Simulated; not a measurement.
# Light absorbed by a sheet of WO₂

A sheet of WO₂, a = 2.834 Å in the plane. Its cell was built from a single layer of WS₂, with all S replaced by O. The program computed the response with PBE, from independent transitions between the bands, on a mesh of 21 × 21 × 1 k-points, with Gaussian lines of 0.25 eV full width. The curve is for a free sheet in a vacuum, with light falling on it at a right angle.

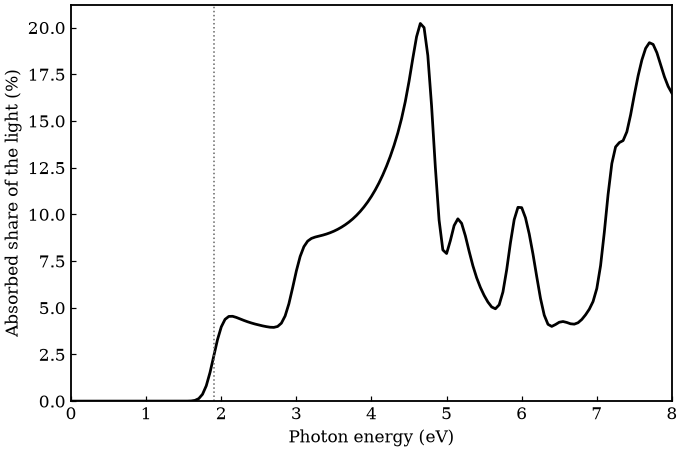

The dotted line marks the smallest vertical gap on the mesh, 1.90 eV. In the range drawn absorption is strongest at 4.7 eV, where the sheet takes up 20.2 % of the light. The first maximum lies at 2.1 eV with 4.5 %. At 3 eV it absorbs 7.0 %.

The attraction between electron and hole, which binds excitons especially strongly in sheets, is left out. Local fields are left out too. The smallest gap of all, 1.53 eV on the mesh, is indirect; the weak absorption that sets in there needs phonons and is missing here. Two errors of the gap work against each other: PBE as a rule makes it too small, and leaving out spin–orbit coupling, which is sizeable for W, as a rule makes it too large. Whether the sheet is stable in this form isn't tested.

Run time: 24 s on 4 threads of Intel Xeon Platinum 8488C (Sapphire Rapids), shared host (SCF and optical response, PBE, WO2, 3 atoms, k-mesh 11×11×1, cutoff 420 eV, dense mesh 21×21×1).
